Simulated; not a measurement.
# Na2MoO4 (Fd-3m): Na_i (6-fold void), q = −1

One charge state (−1) of a self-interstitial in Na2MoO4 (Fd-3m), run in a cell of 56 host atoms with 1 Na put in.

Method: plane-wave PAW DFT, PBEsol; relaxation and single points of a defect supercell at fixed charge in a uniform background.

## Step 1: The structure

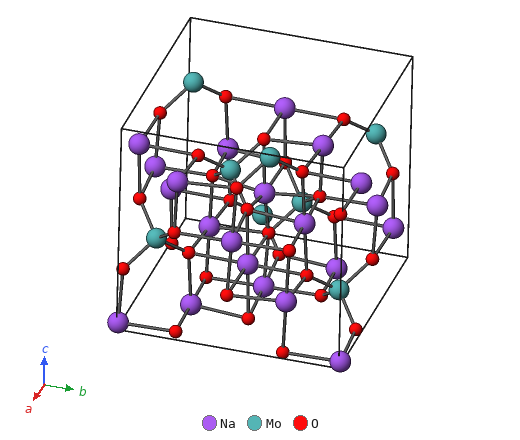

Start, viewed slightly off an axis; sodium purple, molybdenum teal, oxygen red. Some periodic images of atoms are drawn too.

The cell holds 57 atoms: 17 Na, 8 Mo and 32 O. Cell: a = 9.086 Å, b = 9.086 Å, c = 9.086 Å, α = 90.0°, β = 90.0°, γ = 90.0°. It derives from Na2MoO4 (space group Fd-3m). Nearest the centre at fractional (0.397, 0.625, 0.353): Na57 at 0.00 Å, O36 at 1.98 Å, O54 at 1.98 Å, Mo20 at 1.99 Å, Mo22 at 1.99 Å, O49 at 2.19 Å, O26 at 2.19 Å, O30 at 2.37 Å. The cell carries charge −1.

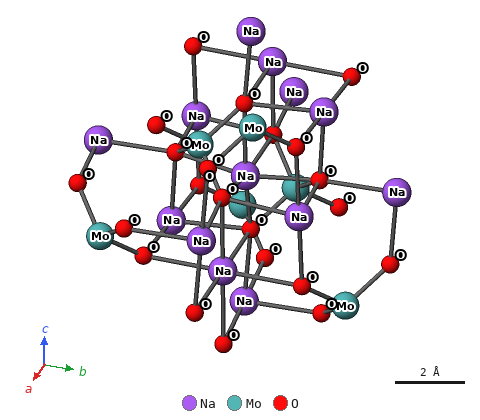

The atoms within 5 Å of the centre.

The host's dielectric constants go in as inputs: 2.94 for the electrons alone, 6.43 with the ions, from a response run on this crystal (DFPT, PBEsol) at that run's own cell.

The cell's shortest repeat is 9.1 Å.

The total moment is held at 2 μB.

## Step 2: Relaxing the atoms, PBEsol

Each atom starts 0.05 Å or so off its site in a random direction: a symmetric start keeps its symmetry, and would miss off-centre moves and Jahn–Teller distortions. Forces are taken at one point at (¼, ¼, ¼). The cell holds 1 electron more than the neutral one, with a uniform background that keeps it neutral on the whole. The moment is locked at 2 μB to get this spin state; other moments, where tried, are runs of their own.

qm1_M2.relax/input.yaml

```yaml
crystal:
  lattice:
    - [9.08573038, 0.0, 0.0]
    - [0.0, 9.08573038, 0.0]
    - [0.0, 0.0, 9.08573038]
  atoms:
    - { symbol: Na, position: [0.125, 0.125, 0.125] }
    - { symbol: Na, position: [0.125, 0.625, 0.625] }
    - { symbol: Na, position: [0.625, 0.125, 0.625] }
    - { symbol: Na, position: [0.625, 0.625, 0.125] }
    - { symbol: Na, position: [0.125, 0.375, 0.375] }
    - { symbol: Na, position: [0.125, 0.875, 0.875] }
    - { symbol: Na, position: [0.625, 0.375, 0.875] }
    - { symbol: Na, position: [0.625, 0.875, 0.375] }
    - { symbol: Na, position: [0.375, 0.375, 0.125] }
    - { symbol: Na, position: [0.375, 0.875, 0.625] }
    - { symbol: Na, position: [0.875, 0.375, 0.625] }
    - { symbol: Na, position: [0.875, 0.875, 0.125] }
    - { symbol: Na, position: [0.375, 0.125, 0.375] }
    - { symbol: Na, position: [0.375, 0.625, 0.875] }
    - { symbol: Na, position: [0.875, 0.125, 0.875] }
    - { symbol: Na, position: [0.875, 0.625, 0.375] }
    - { symbol: Mo, position: [0.0, 0.0, 0.5] }
    - { symbol: Mo, position: [0.0, 0.5, 0.0] }
    - { symbol: Mo, position: [0.5, 0.0, 0.0] }
    - { symbol: Mo, position: [0.5, 0.5, 0.5] }
    - { symbol: Mo, position: [0.25, 0.25, 0.75] }
    - { symbol: Mo, position: [0.25, 0.75, 0.25] }
    - { symbol: Mo, position: [0.75, 0.25, 0.25] }
    - { symbol: Mo, position: [0.75, 0.75, 0.75] }
    - { symbol: O, position: [0.36275759, 0.36275759, 0.86275759] }
    - { symbol: O, position: [0.36275759, 0.86275759, 0.36275759] }
    - { symbol: O, position: [0.86275759, 0.36275759, 0.36275759] }
    - { symbol: O, position: [0.86275759, 0.86275759, 0.86275759] }
    - { symbol: O, position: [0.38724241, 0.11275759, 0.11275759] }
    - { symbol: O, position: [0.38724241, 0.61275759, 0.61275759] }
    - { symbol: O, position: [0.88724241, 0.11275759, 0.61275759] }
    - { symbol: O, position: [0.88724241, 0.61275759, 0.11275759] }
    - { symbol: O, position: [0.11275759, 0.11275759, 0.38724241] }
    - { symbol: O, position: [0.11275759, 0.61275759, 0.88724241] }
    - { symbol: O, position: [0.61275759, 0.11275759, 0.88724241] }
    - { symbol: O, position: [0.61275759, 0.61275759, 0.38724241] }
    - { symbol: O, position: [0.11275759, 0.38724241, 0.11275759] }
    - { symbol: O, position: [0.11275759, 0.88724241, 0.61275759] }
    - { symbol: O, position: [0.61275759, 0.38724241, 0.61275759] }
    - { symbol: O, position: [0.61275759, 0.88724241, 0.11275759] }
    - { symbol: O, position: [0.13724241, 0.13724241, 0.86275759] }
    - { symbol: O, position: [0.13724241, 0.63724241, 0.36275759] }
    - { symbol: O, position: [0.63724241, 0.13724241, 0.36275759] }
    - { symbol: O, position: [0.63724241, 0.63724241, 0.86275759] }
    - { symbol: O, position: [0.13724241, 0.36275759, 0.63724241] }
    - { symbol: O, position: [0.13724241, 0.86275759, 0.13724241] }
    - { symbol: O, position: [0.63724241, 0.36275759, 0.13724241] }
    - { symbol: O, position: [0.63724241, 0.86275759, 0.63724241] }
    - { symbol: O, position: [0.38724241, 0.38724241, 0.38724241] }
    - { symbol: O, position: [0.38724241, 0.88724241, 0.88724241] }
    - { symbol: O, position: [0.88724241, 0.38724241, 0.88724241] }
    - { symbol: O, position: [0.88724241, 0.88724241, 0.38724241] }
    - { symbol: O, position: [0.36275759, 0.13724241, 0.63724241] }
    - { symbol: O, position: [0.36275759, 0.63724241, 0.13724241] }
    - { symbol: O, position: [0.86275759, 0.13724241, 0.13724241] }
    - { symbol: O, position: [0.86275759, 0.63724241, 0.63724241] }
  supercell: [1, 1, 1]
  defects:
    - { interstitial: { symbol: Na, position: [0.397476, 0.625, 0.352524] } }
total_charge: -1
basis:
  ecutwfc: 420
  xc_grid: 2
hamiltonian:
  xc: pbesol
kpoints:
  mp_grid: { grid: [1, 1, 1], shift: [0.25, 0.25, 0.25] }
magnetization:
  spin_polarized: true
  initial_magnetization: 2
  spin_locking: { lock_magnetization: hard }
scf:
  occupations: { method: fixed }
  max_iter: 60
output:
  forces: true
  charged_corrections: { epsilon: 2.94, static_epsilon: 6.43 }
relax:
  f_tol: 0.02
  max_steps: 80
  random_displacement: { amplitude: 0.05, seed: 7116 }
checkpoint:
  write: "../qm1_M2.relax.run"
  compress: false
  write_wavefunctions: true
  write_every: 100000
```

Started as:

```
dft run input.yaml --threads 4 --pin off --max-ram 7536MiB --backend cpu --events-out ev --progress --plain --runs-dir out
```

Numbers of over 12 decimals in the logs are rounded to 6 here.

The program printed:

```text
[... repeated set-up lines and file paths are left out, and long positions are rounded to six places ...]
Engine: dft, x86_64-unknown-linux-gnu
Pseudopotentials: kind: paw
Pseudopotential: Na, paw, valence charge 9, recommended cutoff 420 eV (normal), Na.paw
Pseudopotential: Mo, paw, valence charge 14, recommended cutoff 420 eV (normal), Mo.paw
Pseudopotential: O, paw, valence charge 6, recommended cutoff 420 eV (normal), O.paw
Functional definition: PBEsol
  exchange = pbesol_x
  correlation = pbesol_c
Crystal: 57 atoms, lattice volume = 750.032 Å³
Basis set: ecut = 420 eV, 14771 PW (Γ), exchange–correlation on 128×128×128 points (8 copies of the dense FFT grid, shifted against one another)
Bands: 287, of which v1, the nominal top of the filled ones, is band 229 counted from 1 (228 counted from 0)
Symmetry: 1 space group operations
k-points: 1
Non-local potential: Na, projectors of the file, l = 0: 3, l = 1: 2, l = 2: 1
Non-local potential: Mo, projectors of the file, l = 0: 3, l = 1: 2, l = 2: 2, l = 3: 1
Non-local potential: O, projectors of the file, l = 0: 2, l = 1: 2, l = 2: 1
PAW form: soft (Blöchl's): semilocal exchange-correlation on the pseudo side does not see the compensation charge
PAW frozen core: Na, regenerated for the run's functional, and the local potential with it (the file was generated under x = pbe(κ = 0.804, μ = 0.219515), c = pbe(β = 0.066725))
PAW frozen core: Mo, regenerated for the run's functional, and the local potential with it (the file was generated under x = pbe(κ = 0.804, μ = 0.219515), c = pbe(β = 0.066725))
PAW frozen core: O, regenerated for the run's functional, and the local potential with it (the file was generated under x = pbe(κ = 0.804, μ = 0.219515), c = pbe(β = 0.066725))
PAW one-centre angular grid: Na, 110 points (default); XC on 64 Gauss nodes
PAW one-centre angular grid: Mo, 590 points (default); XC on 64 Gauss nodes
PAW one-centre angular grid: O, 110 points (default); XC on 64 Gauss nodes
Initial density: superposition of atomic densities (chi_scale 0.1, normalization cell, long waves kept (reshape's long-wave potential 0.44 eV rms))
Starting moments: Σ|m| = 2 μB on 57 of 57 sites
Initial wavefunctions: pseudopotential atomic-orbital guess
Functional: x = pbesol(κ = 0.804, μ = 0.123457), c = pbesol(β = 0.046)
SCF iter   1: F=—  HF=-82307.417282 eV  |F-HF|=—  |Δ(HF+E_count)|=         —  Δρ=6.77e-2 (↑6.47e-2 ↓6.77e-2)  dr2=2.70e2  dr2_m=3.25e-1  M=2.000 μB ∫|m|=2.016 μB  β_m=0.30  ethr=3.10e-3  ⟨swp⟩=5.0  Hψ=1680  notcnv=0  defer=102
preconditioner: auto → Resta (q_TF=auto, 2.513 Å⁻¹)  ε∞=3.9  [insulator: Δε(μ)=0.133 eV  Ē_g=12.464 eV  n_scr=202 (ndim 8)  ℏωp=21.3 eV  f_vac=0.000  ε∞_Penn≈3.9]
spin=Collinear: Resta preconditioning applied to the charge; magnetization (m = ρ↑ − ρ↓) channel mixes plain (no charge-response kernel on spin).
SCF iter   2: F=—  HF=-82254.564169 eV  |F-HF|=—  |Δ(HF+E_count)|=    5.29e1  Δρ=3.51e-2 (↑3.44e-2 ↓3.51e-2)  dr2=6.63e1  dr2_m=4.69e-1  M=2.000 μB ∫|m|=2.083 μB  β_m=0.41  ethr=3.10e-3  ⟨swp⟩=3.0  Hψ=1084  notcnv=0  defer=110
SCF iter   3: F=—  HF=-82238.815960 eV  |F-HF|=—  |Δ(HF+E_count)|=    1.57e1  Δρ=2.17e-2 (↑2.17e-2 ↓1.50e-2)  dr2=1.32e1  dr2_m=3.55e-1  M=2.000 μB ∫|m|=2.091 μB  β_m=0.45  ethr=3.10e-3  ⟨swp⟩=4.5  Hψ=1267  notcnv=0  defer=103
SCF iter   4: F=—  HF=-82236.992907 eV  |F-HF|=—  |Δ(HF+E_count)|=    1.82e0  Δρ=1.51e-2 (↑1.51e-2 ↓8.89e-3)  dr2=8.48e0  dr2_m=2.39e-1  M=2.000 μB ∫|m|=2.096 μB  β_m=0.44  ethr=2.88e-3  ⟨swp⟩=3.5  Hψ=1162  notcnv=0  defer=103
SCF iter   5: F=—  HF=-82236.273514 eV  |F-HF|=—  |Δ(HF+E_count)|=   7.19e-1  Δρ=1.82e-2 (↑1.82e-2 ↓4.66e-3)  dr2=8.86e0  dr2_m=5.07e-1  M=2.000 μB ∫|m|=2.173 μB  β_m=0.44  ethr=1.85e-3  ⟨swp⟩=2.5  Hψ=943  notcnv=0  defer=106
SCF iter   6: F=—  HF=-82235.764958 eV  |F-HF|=—  |Δ(HF+E_count)|=   5.09e-1  Δρ=1.67e-2 (↑1.67e-2 ↓3.39e-3)  dr2=6.75e0  dr2_m=4.41e-1  M=2.000 μB ∫|m|=2.197 μB  β_m=0.40  ethr=1.85e-3  ⟨swp⟩=2.0  Hψ=560  notcnv=0  defer=104
SCF iter   7: F=—  HF=-82235.875714 eV  |F-HF|=—  |Δ(HF+E_count)|=   1.11e-1  Δρ=1.77e-2 (↑1.77e-2 ↓2.95e-3)  dr2=6.45e0  dr2_m=4.69e-1  M=2.000 μB ∫|m|=2.219 μB  β_m=0.29  ethr=1.47e-3  ⟨swp⟩=3.0  Hψ=565  notcnv=0  defer=111
SCF iter   8: F=—  HF=-82235.527542 eV  |F-HF|=—  |Δ(HF+E_count)|=   3.48e-1  Δρ=1.42e-2 (↑1.42e-2 ↓1.66e-3)  dr2=4.83e0  dr2_m=3.25e-1  M=2.000 μB ∫|m|=2.163 μB  β_m=0.32  ethr=1.41e-3  ⟨swp⟩=2.5  Hψ=570  notcnv=0  defer=102
SCF iter   9: F=—  HF=-82235.455242 eV  |F-HF|=—  |Δ(HF+E_count)|=   7.23e-2  Δρ=7.57e-3 (↑7.57e-3 ↓1.29e-3)  dr2=1.17e0  dr2_m=9.38e-2  M=2.000 μB ∫|m|=2.111 μB  β_m=0.33  ethr=1.06e-3  ⟨swp⟩=1.5  Hψ=563  notcnv=0  defer=101
SCF iter  10: F=—  HF=-82235.430899 eV  |F-HF|=—  |Δ(HF+E_count)|=   2.43e-2  Δρ=4.79e-3 (↑4.79e-3 ↓1.09e-3)  dr2=3.68e-1  dr2_m=3.77e-2  M=2.000 μB ∫|m|=2.087 μB  β_m=0.35  ethr=2.56e-4  ⟨swp⟩=2.0  Hψ=486  notcnv=0  defer=104
SCF iter  11: F=—  HF=-82235.438073 eV  |F-HF|=—  |Δ(HF+E_count)|=   7.17e-3  Δρ=8.60e-3 (↑8.60e-3 ↓7.29e-4)  dr2=1.24e0  dr2_m=1.23e-1  M=2.000 μB ∫|m|=2.114 μB  β_m=0.40  ethr=8.04e-5  ⟨swp⟩=1.5  Hψ=563  notcnv=0  defer=99  recentre
SCF iter  12: F=—  HF=-82235.455281 eV  |F-HF|=—  |Δ(HF+E_count)|=   1.72e-2  Δρ=6.49e-3 (↑6.49e-3 ↓7.14e-4)  dr2=9.02e-1  dr2_m=7.19e-2  M=2.000 μB ∫|m|=2.113 μB  β_m=0.32  ethr=8.04e-5  ⟨swp⟩=3.0  Hψ=549  notcnv=0  defer=111
SCF iter  13: F=—  HF=-82235.453424 eV  |F-HF|=—  |Δ(HF+E_count)|=   1.86e-3  Δρ=5.57e-3 (↑5.57e-3 ↓3.68e-4)  dr2=6.10e-1  dr2_m=5.26e-2  M=2.000 μB ∫|m|=2.115 μB  β_m=0.27  ethr=8.04e-5  ⟨swp⟩=2.0  Hψ=551  notcnv=0  defer=100
SCF iter  14: F=—  HF=-82235.446465 eV  |F-HF|=—  |Δ(HF+E_count)|=   6.96e-3  Δρ=5.08e-3 (↑5.08e-3 ↓2.37e-4)  dr2=4.80e-1  dr2_m=4.36e-2  M=2.000 μB ∫|m|=2.115 μB  β_m=0.24  ethr=8.04e-5  ⟨swp⟩=1.5  Hψ=567  notcnv=0  defer=92
SCF iter  15: F=—  HF=-82235.435603 eV  |F-HF|=—  |Δ(HF+E_count)|=   1.09e-2  Δρ=3.63e-3 (↑3.63e-3 ↓2.10e-4)  dr2=2.18e-1  dr2_m=2.25e-2  M=2.000 μB ∫|m|=2.103 μB  β_m=0.23  ethr=8.04e-5  ⟨swp⟩=1.0  Hψ=488  notcnv=0  defer=93
SCF iter  16: F=—  HF=-82235.430953 eV  |F-HF|=—  |Δ(HF+E_count)|=   4.65e-3  Δρ=1.99e-3 (↑1.99e-3 ↓2.36e-4)  dr2=6.80e-2  dr2_m=6.74e-3  M=2.000 μB ∫|m|=2.092 μB  β_m=0.25  ethr=4.75e-5  ⟨swp⟩=1.0  Hψ=488  notcnv=0  defer=94
SCF iter  17: F=—  HF=-82235.433093 eV  |F-HF|=—  |Δ(HF+E_count)|=   2.14e-3  Δρ=3.68e-3 (↑3.68e-3 ↓2.48e-4)  dr2=2.01e-1  dr2_m=2.23e-2  M=2.000 μB ∫|m|=2.095 μB  β_m=0.18  ethr=1.48e-5  ⟨swp⟩=2.5  Hψ=743  notcnv=0  defer=112  recentre
[...]
relax step   8: F+E_penalty+E_count = -82240.04037092 eV  Δ(F+E_penalty+E_count) = -8.960e-5 eV  max|allowed force component| = 2.463e-2 eV/Å  Δτ_max = 0.0125 Å  (10 SCF iters, accepted)
SCF iter   1: F=—  HF=-82240.039133 eV  |F-HF|=—  |Δ(HF+E_count)|=         —  Δρ=2.63e-4 (↑2.63e-4 ↓1.92e-4)  dr2=1.64e-3  dr2_m=7.44e-5  M=2.000 μB ∫|m|=2.111 μB  β_m=0.30  ethr=2.19e-6  ⟨swp⟩=4.0  Hψ=1048  notcnv=0  defer=112
SCF iter   2: F=—  HF=-82240.039109 eV  |F-HF|=—  |Δ(HF+E_count)|=   2.42e-5  Δρ=3.45e-4 (↑3.45e-4 ↓1.37e-4)  dr2=2.96e-3  dr2_m=1.59e-4  M=2.000 μB ∫|m|=2.110 μB  β_m=0.25  ethr=3.57e-7  ⟨swp⟩=1.5  Hψ=616  notcnv=0  defer=90
SCF iter   3: F=—  HF=-82240.039006 eV  |F-HF|=—  |Δ(HF+E_count)|=   1.03e-4  Δρ=1.70e-4 (↑1.70e-4 ↓1.21e-4)  dr2=6.49e-4  dr2_m=3.15e-5  M=2.000 μB ∫|m|=2.110 μB  β_m=0.28  ethr=3.57e-7  ⟨swp⟩=2.0  Hψ=580  notcnv=0  defer=90
SCF iter   4: F=—  HF=-82240.038917 eV  |F-HF|=—  |Δ(HF+E_count)|=   8.92e-5  Δρ=6.49e-5 (↑6.49e-5 ↓6.07e-5)  dr2=9.35e-5  dr2_m=2.60e-6  M=2.000 μB ∫|m|=2.111 μB  β_m=0.29  ethr=1.42e-7  ⟨swp⟩=1.5  Hψ=487  notcnv=0  defer=88
SCF iter   5: F=—  HF=-82240.040696 eV  |F-HF|=—  |Δ(HF+E_count)|=   1.78e-3  Δρ=3.20e-5 (↑3.20e-5 ↓1.45e-5)  dr2=2.13e-5  dr2_m=1.41e-6  M=2.000 μB ∫|m|=2.110 μB  β_m=0.25  ethr=2.04e-8  ⟨swp⟩=2.0  Hψ=843  notcnv=0  defer=88
SCF iter   6: F=—  HF=-82240.040694 eV  |F-HF|=—  |Δ(HF+E_count)|=   1.85e-6  Δρ=1.17e-5 (↑1.17e-5 ↓9.92e-6)  dr2=2.01e-6  dr2_m=1.37e-7  M=2.000 μB ∫|m|=2.110 μB  β_m=0.57  ethr=4.64e-9  ⟨swp⟩=2.0  Hψ=571  notcnv=0  defer=88
SCF iter   7: F=—  HF=-82240.040695 eV  |F-HF|=—  |Δ(HF+E_count)|=   7.88e-7  Δρ=9.00e-6 (↑9.00e-6 ↓6.38e-6)  dr2=2.47e-6  dr2_m=5.97e-8  M=2.000 μB ∫|m|=2.110 μB  β_m=0.57  ethr=4.40e-10  ⟨swp⟩=2.0  Hψ=907  notcnv=0  defer=88
SCF iter   8: F=—  HF=-82240.040695 eV  |F-HF|=—  |Δ(HF+E_count)|=   1.61e-7  Δρ=2.32e-6 (↑2.32e-6 ↓1.52e-6)  dr2=1.71e-7  dr2_m=3.82e-9  M=2.000 μB ∫|m|=2.110 μB  β_m=0.57  ethr=4.40e-10  ⟨swp⟩=2.0  Hψ=680  notcnv=0  defer=88
iter 9 did not close the SCF: its close was put off for a magnetic moment that had not settled (scf_convergence_deferred on its scf_iter line)
SCF iter   9: F=-82240.040695 eV  HF=-82240.040695 eV  |F-HF|=1.62e-8  |Δ(HF+E_count)|=   5.60e-9  Δρ=1.15e-6 (↑1.15e-6 ↓8.52e-7)  dr2=3.32e-8  dr2_m=1.40e-9  M=2.000 μB ∫|m|=2.110 μB  β_m=0.57  ethr=2.18e-11  ⟨swp⟩=3.0  Hψ=1416  notcnv=0
SCF iter  10: F=-82240.040695 eV  HF=-82240.040695 eV  |F-HF|=4.67e-9  |Δ(HF+E_count)|=   2.59e-9  Δρ=7.86e-7 (↑7.86e-7 ↓3.78e-7)  dr2=1.07e-8  dr2_m=9.64e-10  M=2.000 μB ∫|m|=2.110 μB  ethr=7.26e-12  ⟨swp⟩=1.0  Hψ=1268  notcnv=0
SCF 9 converged in 10 iterations: F = -82240.040695 eV  dr2 = 1.07e-8
relax step   9: F+E_penalty+E_count = -82240.04069508 eV  Δ(F+E_penalty+E_count) = -3.242e-4 eV  max|allowed force component| = 1.073e-2 eV/Å  Δτ_max = 0.0048 Å  (10 SCF iters, accepted)
NSCF: frozen V_eff on 1 k-points
the band table was solved once a step of the walk had ended and its energy, with any forces and stress, was formed, with the checks that follow a solve (2252 applications of the Hamiltonian). They found nothing against the state; [...]
SCF converged after 10 iterations
Stability checked in part: among states of this total moment the steps that led to this state did not find it unstable. No probe was made; neither looks for a lower state of another moment (fixed_total_moment; see scf.lower_state_search)
Magnetization: 2.0000 μB (230.0000 up, 228.0000 down)
Absolute magnetization: 2.1196 μB (∫|ρ↑−ρ↓|, with the PAW one-centre terms)
Spin contamination: 0.0048 ħ² per cell (⟨S²⟩ above its minimum at these occupations)
Per-site moments (μB) at R_I (Å): [(0.000441841, 0.919450), (0.00141144, 0.976554), (0.000437367, 0.919350), [... 54 left out ...]
Free energy (F): -82240.040695 eV
Harris-Foulkes:  -82240.040695 eV  (|F-HF|=4.67e-9)
Internal energy: -82240.040695 eV  (E = F + TS)
E sigma→0 (E₀):  -82240.040695 eV
Fermi energy:    8.646285 (↑ 8.646285, ↓ 4.984354) eV
--- Per-component energies (eV) ---
  E_band       = -5600.005597
  E_kinetic    = 11167.090722
  E_local      = -42563.450275  (includes V_loc(G=0)·N_el)
  E_nonlocal   = 4668.648712
  E_hartree    = 14869.176951
  E_xc         = -4441.396141
  E_vxc        = -5659.211717  (∫ρ·V_xc dr)
  E_paw        = -34324.201355  (= ΣΔE_a)
  E_vpaw       = -2951.516686  (= ΣTr[D̂ρ^β])
  E_aug_tail   = 0.079526  (compensation charges beyond the density's cutoff)
  E_ewald      = -31619.722236
  E_core_change = 3.733402  (= ΣΔE_core)
  E_smearing   = -0.000000  (= −TS)
  E_closure    = -0.000000  (closes the sum)
  E_deformation_potential = -14.272951  (in the stress; not in F)
  Σ components = -82240.040695   (vs F -82240.040695, Δ=0.00e0)
--- Forces (eV/Å), atoms counted from 1 ---
  atom   1  Na    -0.00004828     0.00007275     0.00028940
  atom   2  Na     0.00065039    -0.00003496    -0.00081915
  [... 1 atom left out ...]
  atom   4  Na    -0.00040062     0.00008878     0.00096731
  [... 15 atoms left out ...]
  atom  20  Mo     0.00152829    -0.00695341     0.01051264
  [... 1 atom left out ...]
  atom  22  Mo    -0.00321346     0.00157009     0.00036286
  [... 3 atoms left out ...]
  atom  26  O     -0.00644268    -0.00442237    -0.00685626
  [... 3 atoms left out ...]
  atom  30  O     -0.00174974     0.00441255    -0.00001784
  [... 5 atoms left out ...]
  atom  36  O      0.00252243     0.00213551    -0.00464637
  [... 5 atoms left out ...]
  atom  42  O      0.00255253     0.00315344    -0.00378661
  [... 6 atoms left out ...]
  atom  49  O     -0.00030055     0.00078356    -0.00244169
  [... 4 atoms left out ...]
  atom  54  O     -0.00173765     0.00172948     0.00084253
  [... 2 atoms left out ...]
  atom  57  Na     0.00232749     0.00081738    -0.00266479
  max |Σ_I F_I| component: 1.73e-4 eV/Å
--- Charged-cell corrections in eV (Makov–Payne, q = -1.000 e, ε = 6.430) ---
  F (periodic)     = -82240.040695  (uncorrected; the corrections below are reported, never added to it)
  E_corr1          = +0.349668  (monopole, q²α_M/2εL)
  F Makov-Payne    = -82239.691027  (F + E_corr1; no measured alignment; for a localised charge, not one spread in a band: unchecked)
  no potential alignment in this run, which stands beside a crystal: run the host's input off dft write-host-input, and read the two finished runs by dft place-levels (neither reads a slab, a wire or a sheet, whose cell leaves a vacuum)
--- Band table (eV) ---
  k-point 0 ↑: bands = ["-55.8954", "-55.8933", "-55.8256", "-55.8251", [... 279 left out ...] "14.6692", "14.7024", "14.8055", "14.8696"]
  k-point 0 ↓: bands = ["-55.8745", "-55.8717", "-55.7834", "-55.7829", [... 279 left out ...] "14.7010", "14.7440", "14.8417", "14.8884"]
--- Relaxed structure (9 steps of the walk, 8 accepted, 0 SCFs on fresh bases) ---
  F+E_penalty+E_count = -82240.04069508 eV   max|allowed force component| = 1.073e-2 eV/Å
  atoms:
    - { symbol: Na, position: [0.120001, 0.138359, 0.120913] }
    - { symbol: Na, position: [0.130441, 0.624671, 0.620966] }
    [... 1 atom left out ...]
    - { symbol: Na, position: [0.627034, 0.624737, 0.124252] }
    [... 15 atoms left out ...]
    - { symbol: Mo, position: [0.525152, 0.472415, 0.540773] }
    [... 1 atom left out ...]
    - { symbol: Mo, position: [0.211054, 0.777361, 0.226471] }
    [... 3 atoms left out ...]
    - { symbol: O, position: [0.344274, 0.870313, 0.348451] }
    [... 3 atoms left out ...]
    - { symbol: O, position: [0.396849, 0.603963, 0.622843] }
    [... 5 atoms left out ...]
    - { symbol: O, position: [0.624996, 0.593692, 0.411161] }
    [... 5 atoms left out ...]
    - { symbol: O, position: [0.128752, 0.645520, 0.354500] }
    [... 6 atoms left out ...]
    - { symbol: O, position: [0.403452, 0.378784, 0.407847] }
    [... 4 atoms left out ...]
    - { symbol: O, position: [0.340442, 0.655941, 0.126339] }
    [... 2 atoms left out ...]
    - { symbol: Na, position: [0.387896, 0.624158, 0.363154] }
```

Elapsed: 1.8 min, on 4 threads of Intel Xeon 6975P-C (Granite Rapids), shared host; peak memory 2.5 GiB.

(Part 1 of 2 ends here.)

[Logs are printed without paths, hosts, clocks, repeated set-up lines and the standing remarks that a program may print on its own settings, such as how far it seeks lower states.]

[Hosts, paths, dates, database ids (printed as entryN), source tags and the programs' standing remarks are cut or masked in the printed files.]

[A defect's name tells the site on which it was built; relaxed atoms can leave that site.]

[For some hosts the program warned that the k-mesh of the response run may be too coarse for force constants and the static dielectric constant; such warnings are not shown here.]
